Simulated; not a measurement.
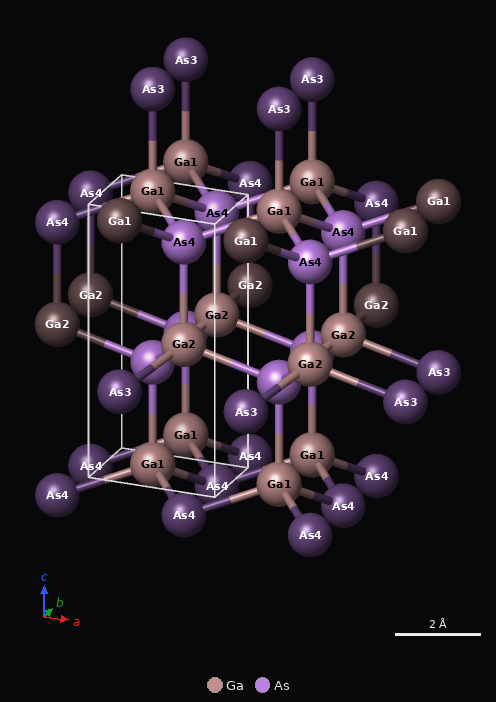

*The input geometry (ball-and-stick view of the cell of the calculation, repeated 2 × 2 × 1, seen slightly off an axis; neighbours outside the cell are drawn fainter; atoms are numbered from 1 in the order of the input).*

Near neighbours in the crystal (not all of them lie inside the picture): Ga has 4 As at 2.45 to 2.46 Å; As has 4 Ga at 2.45 to 2.46 Å.

# Field-gradient calculation of GaAs

GaAs (4 atoms in the cell), computed with DFT PBEsol, scalar-relativistic, plane waves, PAW, no spin polarisation.

The structure derives from a Materials Project entry. It belongs to a series of runs on one base structure; here: field gradients and polarisation. Figures and captions count atoms from 1; the log counts them from 0 in places.

**The input**
```yaml
crystal:
  lattice:
    - [3.9881428578, 0.0, 0.0]
    - [-1.9940714289, 3.4538330288, 0.0]
    - [0.0, 0.0, 6.5751186267]
  atoms:
    - { symbol: Ga, position: [0.3333333333, 0.6666666667, 1.0000156949] }
    - { symbol: Ga, position: [0.6666666667, 0.3333333333, 0.5000156949] }
    - { symbol: As, position: [0.3333333333, 0.6666666667, 0.3739843051] }
    - { symbol: As, position: [0.6666666667, 0.3333333333, 0.8739843051] }
basis:
  ecutwfc: 420
kpoints:
  mp_grid: { grid: [12, 12, 6] }
hamiltonian:
  xc: pbesol
scf:
  occupations: { method: fixed }
output:
  forces: true
  stress: true
  eigenvalues: true
  efg: {}
  polarization: {}
checkpoint:
  read: start.run
  write: ck
  compress: false
  write_wavefunctions: false
  write_every: 100000
```

Hardware: 1 thread of AMD EPYC (Zen 5), 32 GiB of memory available, shared host.

Command:
```bash
dft run input.yaml --threads 1 --pin off --max-ram 3072MiB --backend cpu --events-out ev --progress --plain --runs-dir out
```

**What the program printed**
```
Engine: dft, x86_64-unknown-linux-gnu
Pseudopotentials: kind: paw
Pseudopotential: Ga, paw, valence charge 13, recommended cutoff 420 eV (normal), Ga.paw
Pseudopotential: As, paw, valence charge 15, recommended cutoff 420 eV (normal), As.paw
Functional definition: PBEsol
  exchange = pbesol_x
  correlation = pbesol_c
Crystal: 4 atoms, lattice volume = 90.568 Å³
Basis set: ecut = 420 eV, 1761 PW (Γ), exchange–correlation on 54×54×90 points (8 copies of the dense FFT grid, shifted against one another)
Bands: 34, of which v1, the nominal top of the filled ones, is band 28 counted from 1 (27 counted from 0)
Symmetry: 12 space group operations
Space group: P63mc (ITA 186), of the structure as read, at distance tolerance 4.5e-5 Å
k-points: 76 of 864 (time reversal used)
Non-local potential: Ga, projectors of the file, l = 0: 2, l = 1: 2, l = 2: 3, l = 3: 1
Non-local potential: As, projectors of the file, l = 0: 2, l = 1: 2, l = 2: 3, l = 3: 1
PAW form: soft (Blöchl's): semilocal exchange-correlation on the pseudo side does not see the compensation charge
PAW frozen core: Ga, regenerated for the run's functional, and the local potential with it (the file was generated under x = pbe(κ = 0.804, μ = 0.2195149727645171), c = pbe(β = 0.06672455060314922))
PAW frozen core: As, regenerated for the run's functional, and the local potential with it (the file was generated under x = pbe(κ = 0.804, μ = 0.2195149727645171), c = pbe(β = 0.06672455060314922))
PAW one-centre angular grid: Ga, 590 points (default); XC on 64 Gauss nodes
PAW one-centre angular grid: As, 590 points (default); XC on 64 Gauss nodes
Initial density: read from a saved state, or passed on in memory by an earlier SCF of this step, an earlier step, the calling program or the single point that the run made first
Initial wavefunctions: pseudopotential atomic-orbital guess
Functional: x = pbesol(κ = 0.804, μ = 0.12345679012345678), c = pbesol(β = 0.046)
iter 1 solved again at ethr=2.04e-7 eV; its pass at ethr=3.10e-3 eV (dr2=1.14e-4 eV) is discarded
SCF iter   1: F=—  HF=-17113.676377 eV  |F-HF|=—  |Δ(HF+E_count)|=         —  Δρ=1.20e-6  dr2=6.74e-10  ethr=2.04e-7  ⟨swp⟩=2.0  Hψ=13996  notcnv=0  defer=302
eigensolver tolerance schedule: the retry pair's looser diagonalisation over-reported the residual by 169917.88 of it (diagonalisation noise at an unbounded share of the residual, at the tolerance the schedule requests for it); recorded, not acted on — ethr = c·dr2/N_el stays at c = 1.0e-1
preconditioner: auto → Resta (q_TF=auto, 2.518 Å⁻¹)  ε∞=3.6  [insulator: Δε(μ)=0.430 eV  Ē_g=14.583 eV  n_scr=22 (ndim 8)  ℏωp=23.4 eV  f_vac=0.072  ε∞_Penn≈3.6]
SCF iter   2: F=—  HF=-17113.676378 eV  |F-HF|=—  |Δ(HF+E_count)|=   1.41e-6  Δρ=7.69e-7  dr2=3.15e-10  ethr=1.20e-12  ⟨swp⟩=9.7  Hψ=12099  notcnv=0
SCF iter   3: F=-17113.676378 eV  HF=-17113.676378 eV  |F-HF|=1.20e-10  |Δ(HF+E_count)|=  2.29e-10  Δρ=4.11e-7  dr2=8.20e-11  ethr=1.00e-12  ⟨swp⟩=1.0  Hψ=8251  notcnv=0
SCF 1 converged in 3 iterations: F = -17113.676378 eV  dr2 = 8.20e-11
  greatest PAW one-centre occupation: 0.999 electrons in one spin orbital (limit 2), on the As atom at site 3 (counted from 0), in its partial waves of l = 2
NSCF: frozen V_eff on 79 k-points
NSCF: frozen V_eff on 4 k-points
NSCF: frozen V_eff on 22 k-points
SCF converged after 3 iterations
Free energy (F): -17113.676378 eV
Harris-Foulkes:  -17113.676378 eV  (|F-HF|=1.20e-10)
Internal energy: -17113.676378 eV  (E = F + TS)
E sigma→0 (E₀):  -17113.676378 eV
Fermi energy:    8.116584 eV
--- Per-component energies (eV) ---
  E_band       = -634.022027
  E_kinetic    = 438.754744
  E_local      = -7858.942551  (includes V_loc(G=0)·N_el)
  E_nonlocal   = -484.469162
  E_hartree    = 3953.434296
  E_xc         = -294.418858
  E_vxc        = -274.785599  (∫ρ·V_xc dr)
  E_paw        = -7485.652675  (= ΣΔE_a)
  E_vpaw       = -361.447159  (= ΣTr[D̂ρ^β])
  E_aug_tail   = -0.000216  (compensation charges beyond the density's cutoff)
  E_ewald      = -5386.040769
  E_core_change = 3.658813  (= ΣΔE_core)
  E_smearing   = -0.000000  (= −TS)
  E_closure    = 0.000000  (closes the sum)
  Σ components = -17113.676378   (vs F -17113.676378, Δ=0.00e0)
--- Forces (eV/Å), atoms counted from 1 ---
  atom   1  Ga    -0.00000000    -0.00000000     0.00011542
  atom   2  Ga     0.00000000     0.00000000     0.00011542
  atom   3  As    -0.00000000    -0.00000000    -0.00011536
  atom   4  As    -0.00000000     0.00000000    -0.00011536
  max |Σ_I F_I| component: 1.19e-7 eV/Å
--- Stress (GPa, compression-positive) ---
       -0.000112       0.000000      -0.000000
        0.000000      -0.000112       0.000000
        0.000000      -0.000000       0.002145
  P = ⅓ Tr σ = 0.0006 GPa (0.006 kbar)
--- PAW observables at the nuclei: V_zz in 10²¹ V/m², potentials from the cell's mean, atoms counted from 1 ---
  atom   1  Ga V_zz =    +0.318352   η = 0.0000   by run symmetry: allowed
            electrostatic potential = -4130.584571 V   contact ρ = none
  atom   2  Ga V_zz =    +0.318352   η = 0.0000   by run symmetry: allowed
            electrostatic potential = -4130.584571 V   contact ρ = none
  atom   3  As V_zz =    +0.976446   η = 0.0000   by run symmetry: allowed
            electrostatic potential = -4514.297882 V   contact ρ = none
  atom   4  As V_zz =    +0.976446   η = 0.0000   by run symmetry: allowed
            electrostatic potential = -4514.297882 V   contact ρ = none
--- Band table (eV; the first three rows and the last of 76) ---
  k-point 0: bands = ["-27.1467", "-27.1465", "-27.1439", "-27.1439", "-27.1434", "-27.1434", "-27.1348", "-27.1348", "-27.1342", "-27.1342", "-6.8479", "-6.7673", "-6.7643", "-6.7643", "-6.7515", "-6.7515", "-6.6951", "-6.6951", "-6.6827", "-6.6827", "-4.7267", "-2.9757", "1.3485", "6.8554", "6.8554", "7.9283", "8.1166", "8.1166", "8.5464", "8.7579", "11.5619", "11.5619", "11.9353", "13.4812"]
  k-point 1: bands = ["-27.1467", "-27.1465", "-27.1439", "-27.1439", "-27.1435", "-27.1435", "-27.1347", "-27.1347", "-27.1342", "-27.1342", "-6.8430", "-6.7734", "-6.7636", "-6.7636", "-6.7525", "-6.7525", "-6.6941", "-6.6941", "-6.6833", "-6.6833", "-4.6458", "-3.1647", "1.6965", "6.7055", "6.9215", "6.9215", "8.0035", "8.0035", "8.8460", "9.5283", "11.6698", "11.6698", "11.8818", "13.2928"]
  k-point 2: bands = ["-27.1466", "-27.1465", "-27.1438", "-27.1438", "-27.1436", "-27.1436", "-27.1346", "-27.1346", "-27.1343", "-27.1343", "-6.8293", "-6.7893", "-6.7616", "-6.7616", "-6.7552", "-6.7552", "-6.6915", "-6.6915", "-6.6853", "-6.6853", "-4.4097", "-3.5885", "2.5923", "5.2179", "7.1113", "7.1113", "7.7253", "7.7253", "9.1038", "9.8569", "11.9616", "11.9616", "12.4944", "12.8600"]
  k-point 75: bands = ["-27.1459", "-27.1459", "-27.1435", "-27.1435", "-27.1433", "-27.1433", "-27.1341", "-27.1341", "-27.1341", "-27.1341", "-6.8617", "-6.8617", "-6.7365", "-6.7365", "-6.7345", "-6.7345", "-6.6922", "-6.6922", "-6.6914", "-6.6914", "-2.3710", "-2.3710", "1.3430", "1.3430", "4.2089", "4.2089", "6.3512", "6.3512", "10.1028", "10.1028", "12.7511", "12.7511", "14.2877", "14.2877"]
--- Formal polarisation (Berry phase): one branch of a lattice of values; only differences between neighbouring runs are physical ---
  axis  mesh            electronic          ionic      p = total  spread (rad)  least overlap  resolved gap  δp at fixed H ≤   (phases in cycles; p mod 1; gap in eV; gap and δp judge the states as solved, not the mesh's step, its correction or the SCF's stop)
  b1    12×12×6         0.00000000    28.00000000    28.00000000      0.000000         0.7788        0.4298           1.8e-5
  b2    12×12×6         0.00000000    28.00000000    28.00000000      0.000000         0.7788        0.4298           1.8e-5
  b3    12×12×6         0.52877242    38.21993722    38.74870964      0.141622         0.7924        0.4298           1.8e-5
  quantum along a1:   0.04403470 e/Å² =    70.551372 µC/cm²
  quantum along a2:   0.04403470 e/Å² =    70.551372 µC/cm²
  quantum along a3:   0.07259855 e/Å² =   116.315703 µC/cm²
  P = (  0.61648584,   1.06778479,   2.81310019) e/Å² = (  987.719206,  1710.779848,  4507.083391) µC/cm²  (mod the quanta)
```

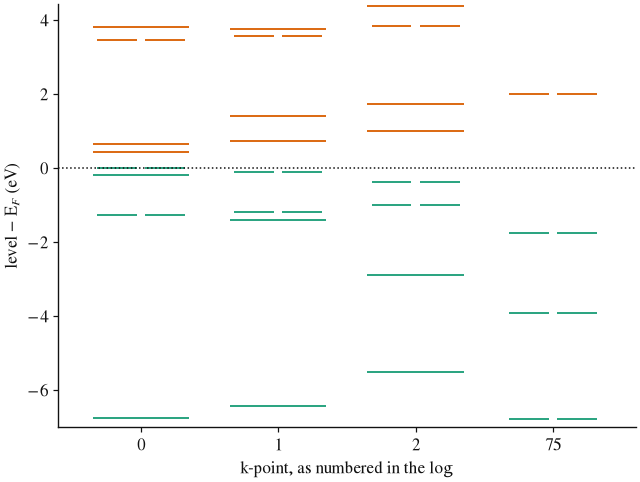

*Kohn–Sham levels near the Fermi level (dotted) at the few k-points that the log prints; levels within 0.02 eV of each other stand side by side.*

Among these points the highest filled and lowest empty levels are 0.43 eV apart, which is the gap on the mesh.

**Summary**

| quantity | value |
| --- | --- |
| outcome | converged |
| space group (tolerance 0.01 Å) | P6₃mc (186) |
| electrons treated | 56 |
| free energy | −17113.6764 eV |
| Fermi energy | 8.117 eV |
| gap on the k-point mesh | 0.43 eV |
| pressure | 0.00 GPa |
| field gradient V_zz (10²¹ V/m²) | Ga 0.32, Ga 0.32, As 0.98, As 0.98 |
| largest force (length of the vector) | under 0.001 eV/Å |
| wall time | 24 s |
| peak memory | 1.2 GiB |
